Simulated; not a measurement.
# MgO (Fm-3m): Mg_i (8-fold void), q = −1, part 2 of 2

One charge state (−1) of a self-interstitial in MgO (Fm-3m), run in a cell of 54 host atoms with 1 Mg put in.

Plane-wave PAW DFT, r2SCAN; relaxation and single points of a defect supercell at fixed charge in a uniform background.

So far: Set-up; Relaxation, r2SCAN.

**2. Relaxation, r2SCAN (continued)**

Level of this step: plane-wave PAW DFT, r2SCAN; relaxation of all atoms of a defect supercell at fixed charge in a uniform background.

Step by step:

```csv
step,energy less that of the first step (eV),largest force component (eV/Å)
1,0.0000,6.3355
2,-4.9120,3.7302
3,-7.5938,2.0126
4,-8.6061,0.8796
5,-8.7117,0.5789
6,-8.8258,0.4866
7,-9.0103,0.2647
8,-9.0867,0.1352
9,-9.0988,0.0454
10,-9.1000,0.0184
```

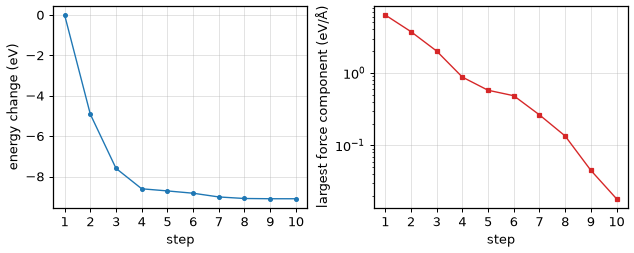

Energy and largest force along the relaxation.

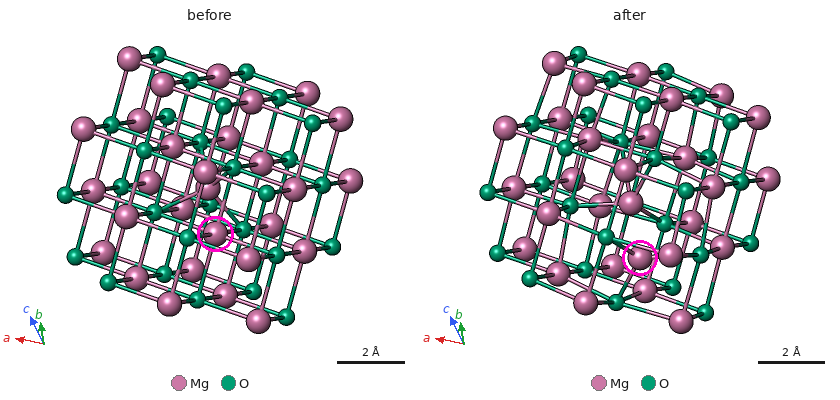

Before and after: the atoms that start within 5 Å of the centre. Mg29, which moves most, is ringed if it is among them.

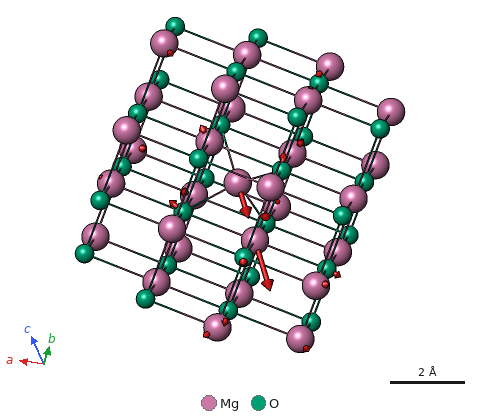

Displacements in the relaxation from the typed sites near the centre, exaggerated, the mean shift taken out; the longest in the cell stands for 1.07 Å.

The atoms that moved most (Å, from the sites as typed, ahead of the random displacement, the mean shift of all atoms taken out):

```csv
atom,dx,dy,dz,length
Mg29,-0.618,-0.620,0.614,1.069
Mg55,-0.395,-0.394,0.397,0.685
O6,0.073,0.069,-0.233,0.254
O12,0.232,0.059,-0.072,0.250
O24,0.059,0.232,-0.070,0.249
Mg25,0.144,0.144,0.047,0.209
Mg19,-0.047,0.143,-0.144,0.208
Mg7,0.143,-0.046,-0.143,0.208
```

The largest force component ends at 0.0184 eV/Å, within the tolerance of 0.02 eV/Å. The energy fell by 9.10 eV, counted from the randomly displaced start.

Neighbours of Mg55 at the end:

```csv
atom,distance (Å)
O24,1.874
O12,1.874
O6,1.874
Mg29,2.205
Mg25,2.355
Mg19,2.356
Mg7,2.357
O2,2.459
```

**3. Single point on the relaxed structure**

Defect states can disperse in a cell of this size, so the energy is taken again at a 2×2×2 shifted mesh, on the relaxed structure. This run also reports how far each state near the gap is spread, and the spin density at the nuclei.

The sampling is now a 2×2×2 shifted mesh.

Input file qm1_M1.point/input.yaml:

```yaml
crystal:
  checkpoint: "../qm1_M1.relax.run"
  host: checkpoint
total_charge: -1
basis:
  ecutwfc: 500
  xc_grid: 2
hamiltonian:
  xc: r2scan
kpoints:
  mp_grid: { grid: [2, 2, 2], shift: [0.5, 0.5, 0.5] }
magnetization:
  spin_polarized: true
  initial_magnetization: 1
  spin_locking: { lock_magnetization: hard }
scf:
  occupations: { method: fermi_dirac, width: 0.01 }
  max_iter: 60
output:
  forces: true
  eigenvalues: true
  charged_corrections:
    epsilon: 3.23
    static_epsilon: 10.09
    defect_position: [0.25, 0.25, 0.916667]
  eigenstates: { localisation: true }
  populations: true
  efg: {}
  band_densities: [{ bands: [v1, v1] }, { bands: [c1, c1] }]
  write_density: true
  write_potential: true
  volumetric_format: npy
checkpoint:
  read: "../qm1_M1.relax.run"
  write: "../qm1_M1.point.run"
  compress: false
  write_wavefunctions: false
  write_every: 100000
```

On the command line:

```console
$ dft run input.yaml --threads 4 --pin off --max-ram 7536MiB --backend cpu --events-out ev --progress --plain --runs-dir out
```

Numbers of over 12 decimals in the logs are rounded to 6 here.

The log of the run:

```text
[...]
crystal.checkpoint: the structure is that of <dir>, a `relax` run, at its step 10: its result, under r2scan at a charge of -1 e; 55 atoms read, 0 with a starting moment; crystal.structure_sha256 for this input is
[...]
Crystal: 55 atoms, lattice volume = 501.666 Å³
Basis set: ecut = 500 eV, 12675 PW (Γ), exchange–correlation on 144×144×144 points (8 copies of the dense FFT grid, shifted against one another)
Bands: 277, of which v1, the nominal top of the filled ones, is band 222 counted from 1 (221 counted from 0)
Symmetry: 1 space group operations
[...]
k-points: 4 of 8 (time reversal used)
[...]
Stability of the state it starts from, as read at its close in the collinear treatment: not read, because the mixer in use, unlike msr1, does not test its closes by its own steps (another_mixer); its run was given moments
Starting moments: Σ|m| = 1 μB on 55 of 55 sites; this step starts from the density that it was given
[...]
SCF iter  12: F=-69353.960373 eV  HF=-69353.960373 eV  |F-HF|=5.31e-9  |Δ(HF+E_count)|=   4.67e-8  Δρ=8.84e-7 (↑8.17e-7 ↓8.84e-7)  dr2=1.04e-8  dr2_τ=1.54e-10  dr2_m=2.24e-10  M=1.000 μB ∫|m|=1.035 μB  ethr=1.00e-11  ⟨swp⟩=9.0  Hψ=12516  notcnv=0
SCF 1 converged in 12 iterations: F = -69353.960373 eV  dr2 = 1.04e-8
[...]
this state was not tested for a lower state beside it, because the mixer in use, unlike msr1, does not test its closes by its own steps (another_mixer; see scf.mixing.algorithm and scf.lower_state_search)
SCF converged after 12 iterations
Magnetization: 1.0000 μB (222.0000 up, 221.0000 down)
Absolute magnetization: 1.0353 μB (∫|ρ↑−ρ↓|, with the PAW one-centre terms)
[...]
Per-site moments (μB) at R_I (Å): [(0.00282169, 0.797873), (0.010859, 0.880680), (0.00651849, 0.858905), [... 52 left out ...]
Free energy (F): -69353.960373 eV
[...]
Internal energy: -69353.960373 eV  (E = F + TS)
E sigma→0 (E₀):  -69353.960373 eV
Fermi energy:    15.129720 (↑ 15.462206, ↓ 14.602970) eV
[...]
--- Forces (eV/Å), atoms counted from 1 ---
  atom   1  Mg     0.03717966     0.03638301     0.09489304
  atom   2  O      0.10298862     0.11009204    -0.00836836
  [... 3 atoms left out ...]
  atom   6  O      0.00671823     0.02407256    -0.53304088
  atom   7  Mg    -0.10915751    -0.01901264     0.11114598
  [... 4 atoms left out ...]
  atom  12  O      0.53001514     0.17901380     0.00184584
  [... 6 atoms left out ...]
  atom  19  Mg    -0.01030532    -0.10683293     0.10896002
  [... 3 atoms left out ...]
  atom  23  Mg     0.18057783     0.03403190     0.18552325
  atom  24  O      0.17946735     0.52596711    -0.01123361
  atom  25  Mg    -0.13128112    -0.13052617    -0.02539247
  [... 3 atoms left out ...]
  atom  29  Mg     0.18454798     0.19384251    -0.14271742
  [... 25 atoms left out ...]
  atom  55  Mg    -0.18576895    -0.19206707     0.14204639
  max |Σ_I F_I| component: 1.20e-3 eV/Å
--- PAW observables at the nuclei: V_zz in 10²¹ V/m², potentials from the cell's mean, atoms counted from 1 ---
  [... 2 lines on atoms farther from the defect left out ...]
  atom   2  O  V_zz =    +0.989428   η = 0.1327   by run symmetry: allowed
            electrostatic potential = -624.600974 V   contact ρ = 2151.386921 e/Å³   contact ρ_s (e/Å³): all electrons +0.962108, valence +0.926812
  [... 6 lines on atoms farther from the defect left out ...]
  atom   6  O  V_zz =    -4.282541   η = 0.0936   by run symmetry: allowed
[...]
atom   7  Mg V_zz =    +0.917782   η = 0.8677   by run symmetry: allowed
[...]
atom  12  O  V_zz =    -4.265852   η = 0.1742   by run symmetry: allowed
[...]
atom  19  Mg V_zz =    +0.929024   η = 0.8275   by run symmetry: allowed
[...]
atom  23  Mg V_zz =    -0.170511   η = 0.8232   by run symmetry: allowed
[...]
atom  24  O  V_zz =    -4.261256   η = 0.1741   by run symmetry: allowed
[...]
atom  25  Mg V_zz =    +0.975421   η = 0.7430   by run symmetry: allowed
[...]
atom  29  Mg V_zz =    +1.510780   η = 0.1690   by run symmetry: allowed
[...]
atom  55  Mg V_zz =    +1.505526   η = 0.1347   by run symmetry: allowed
[...]
--- Charged-cell corrections in eV (Makov–Payne, q = -1.000 e, ε = 3.230 of the electrons, 10.090 with the ions) ---
[...]
E_corr1          = +0.810253  (monopole, q²α_M/2εL)
  F Makov-Payne    = n/a  (the rows are of the electrons' constant alone; dft place-levels tells what screens the charge)
[...]
--- Band table (eV; the first three rows and the last of 8) ---
[...]
[... further k-points left out ...]
--- Löwdin populations: 55 sites ---
  site symbol       q [e]    m [muB]
     0     Mg      8.4548     0.0159
     1      O      7.4250     0.0121
  [... 3 atoms left out ...]
     5      O      7.4529     0.0155
     6     Mg      8.4709     0.0187
  [... 4 atoms left out ...]
    11      O      7.4525     0.0157
  [... 6 atoms left out ...]
    18     Mg      8.4717     0.0191
  [... 3 atoms left out ...]
    22     Mg      8.4789     0.0068
    23      O      7.4525     0.0157
    24     Mg      8.4686     0.0122
  [... 3 atoms left out ...]
    28     Mg      8.8909     0.0688
  [... 25 atoms left out ...]
    54     Mg      8.8905     0.0689
  spilling = 0.009293 (of n_electrons = 443.000000)
--- Band densities, each state counted as filled ---
  window                                       electrons  max residual (eV)  cut levels
  bands: [v1, v1]                    1.000000 + 1.000000             3.1e-4           0
  bands: [c1, c1]                    1.000000 + 1.000000             3.0e-4           0
```

Wall time 2.8 min (4 threads of Arm Neoverse V2, shared host); peak memory 4 GiB; 11 min of CPU time.

Under r2SCAN at a 2×2×2 shifted mesh the largest force component on this structure is 0.53 eV/Å, so it isn't at rest in these settings.

From eigenstates.tsv, first k-point; energies on the run's zero. The participation number counts the atoms that a state is spread over, of 55; bands count from 0.

```csv
spin,band,energy (eV),occupation,participation,largest share on,share
down,215,7.687,1.00,17.0,O10,0.11
down,216,7.749,1.00,24.1,O6,0.07
down,217,7.824,1.00,19.2,O6,0.11
down,218,7.997,1.00,28.6,O52,0.05
down,219,8.090,1.00,24.6,O6,0.07
down,220,13.620,1.00,24.6,Mg29,0.11
down,221,15.058,0.00,25.9,Mg29,0.11
down,222,15.996,0.00,41.4,Mg29,0.05
down,223,16.340,0.00,26.8,Mg55,0.07
down,224,16.436,0.00,43.1,O28,0.04
down,225,16.741,0.00,46.5,O2,0.05
up,216,7.723,1.00,24.5,O6,0.07
up,217,7.794,1.00,19.6,O6,0.10
up,218,7.972,1.00,28.5,O52,0.05
up,219,8.060,1.00,24.9,O6,0.07
up,220,13.338,1.00,16.2,Mg29,0.15
up,221,14.787,1.00,31.2,Mg29,0.10
up,222,15.898,0.00,42.0,Mg29,0.05
up,223,16.206,0.00,25.2,Mg55,0.08
up,224,16.354,0.00,42.7,Mg29,0.04
up,225,16.648,0.00,46.4,O2,0.05
up,226,16.742,0.00,48.5,O4,0.03
```

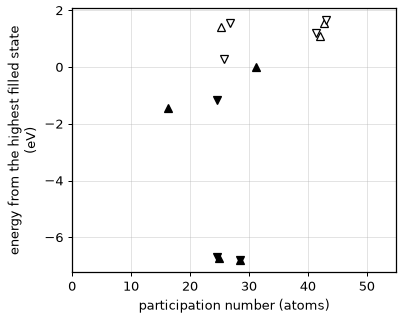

States next to the filling edge at the first k-point: energy against spread. Filled marks are occupied, open marks empty; triangles up and down are the spins.

Valence electrons by atom (Löwdin), nearest atoms first, with the excess over far atoms of the same element, which can also hold differences between inequivalent host sites (the log counts sites from 0):

```csv
atom,distance from the centre (Å),electrons,excess
Mg55,0.68,8.891,0.424
O2,1.78,7.425,-0.015
O6,1.89,7.453,0.013
O12,1.89,7.453,0.013
O24,1.89,7.452,0.013
Mg19,2.02,8.472,0.005
Mg7,2.02,8.471,0.004
Mg25,2.02,8.469,0.002
```

The atoms' spheres hold 0.43 of the 1 μB, none over 0.02 μB.

Isotropic hyperfine couplings from the contact spin densities (Fermi contact term with core polarisation, no dipolar part), the largest:

```csv
atom,isotope,distance from the centre (Å),contact spin density (e/Å³),A (MHz)
O50,17O,5.47,1.10,-99.2
O26,17O,5.35,0.966,-86.7
O2,17O,1.78,0.962,-86.4
O32,17O,3.52,0.804,-72.3
O14,17O,3.51,0.798,-71.7
O44,17O,3.52,0.797,-71.6
O38,17O,3.52,0.791,-71.0
O36,17O,3.48,0.786,-70.6
O16,17O,4.57,0.785,-70.5
O48,17O,3.48,0.775,-69.6
```

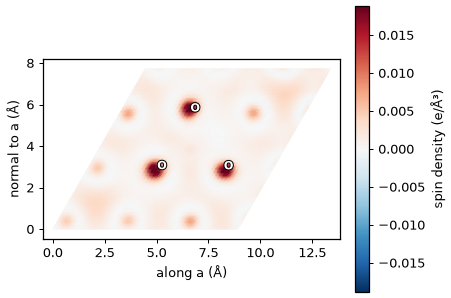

Spin density in the ab plane at fractional z = 0.917, through the centre, with atoms of O within 0.45 Å of it.

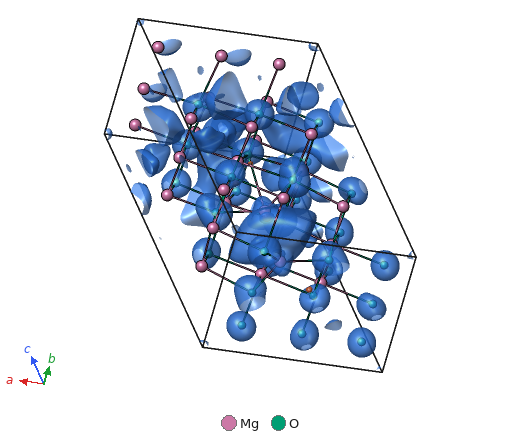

Surfaces of spin density = ±0.0036 e/Å³, which hold about 50 % of the integral of its size. The two colours are the two signs. Bonds to atoms that aren't drawn are left out.

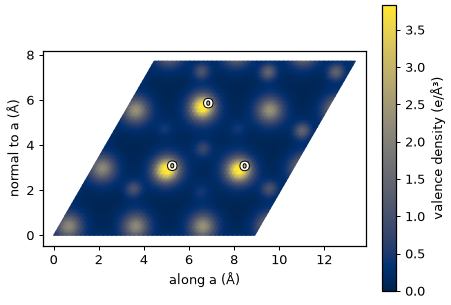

Valence density in the ab plane at fractional z = 0.917, through the centre, with atoms of O within 0.45 Å of it. It is the smooth field of the valence electrons, not physical close to the nuclei.

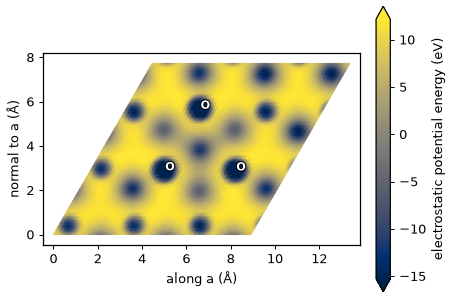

Electrostatic potential energy in the ab plane at fractional z = 0.917, through the centre, with atoms of O within 0.45 Å of it. With pseudopotentials it is smooth inside the atoms' cores, unlike the true potential.

From the caveats of place-levels on the r2SCAN run of this state at a 2×2×2 shifted mesh, each cut to its opening words:

- charge −1 (1 μB): how wide its charge is, is not read beside other atoms or cores, and a band state would take no correction
- charge −1 (1 μB): a band-filling correction moves a carrier to the host's band edge, which changes its energy by -1.144 eV
- charge −1 (1 μB): its alignment with the host at atomic sites is doubtful: a part of the defect, Mg at [0.3816, 0.3819, 0.5204], stands 2.89 Å off the defect's place or the [...]
- charge −1 (1 μB): its alignment with the host at atomic sites is doubtful: the mean over the far sites moves by -0.2172 eV from their farther parts to their nearer, more than [...]
- charge −1 (1 μB): the host's ions (past the first shell or, of a walk that freed a part, those that it held) aren't shown at rest: they stand up to 0.212 Å off their sites, 1.84 [...]
- charge −1 (1 μB): its displacements don't fall off away from the defect: farther atoms stand 0.036 Å off the host's places
- charge −1 (1 μB): its moments are held at its close (magnetization.spin_locking), by a field of 0.071 eV a Bohr magneton, and its energy and levels are of the state that this [...]
- charge −1 (1 μB): flagged: stability check not made

**4. Summary of results**

```
charge                                                                 : −1
total moment                                                           : 1.00 μB, locked in the input
energy gained in the first finished relaxation of this state as set up : 9.10 eV, from the start as set up
largest displacement from the places given at the start                : 1.07 Å
neighbours of Mg55                                                     : O 1.87, O 1.87, O 1.87, Mg 2.21, Mg 2.36, Mg 2.36, Mg 2.36 Å
states at the filling edge                                             : highest filled above lowest empty
```

At charge −1 the cell relaxes by 9.10 eV from its start (a figure that depends in part on that start) in its first finished relaxation; after the last one (r2SCAN) atoms stand up to 1.07 Å from the places given at the start. place-levels (r2SCAN) holds charge −1 at 1 μB, and puts (0/−1) at 5.68 eV (with band filling) (no change of the lowest state) above the valence top, with a gap of 5.68 eV. The energy fell by 9.100 eV from the randomly displaced start; against the sites as typed, Mg29 ends farthest off, by 1.07 Å, once the mean shift is taken out. Mg55 ends 0.68 Å from where it was put, so the defect's name tells the start alone. Against a neutral run at the same places, place-levels reads the difference in charge as wide (3.29 Å where it is widest against the cell, wide from 1.26 Å); the carrier so read can be that of either run. Under r2SCAN at a 2×2×2 shifted mesh, the highest filled level lies above the lowest empty one, over k-points or spin channels, under a smearing of 0.01 eV. Under r2SCAN at a 2×2×2 shifted mesh, the place-levels run that reads this state adds a band-filling term of -1.14 eV, which it does where it finds carriers beyond a band edge of the host. Under r2SCAN the spin or a carrier reads as spread out; as far as it is, those hyperfine couplings shrink as the cell grows and aren't those of a centre alone. Keep in mind: the images are only 8.9 Å apart; r2SCAN makes the gap too small and tends to spread out bound carriers; force components of up to 0.53 eV/Å remain in a run at the final settings.

[Logs are printed without paths, hosts, clocks, repeated set-up lines and the standing remarks that a program may print on its own settings, such as how far it seeks lower states.]

[Hosts, paths, dates, database ids (printed as entryN), source tags and the programs' standing remarks are cut or masked in the printed files.]

[A defect's name tells the site on which it was built; relaxed atoms can leave that site.]

[For some hosts the program warned that the k-mesh of the response run may be too coarse for force constants and the static dielectric constant; such warnings are not shown here.]
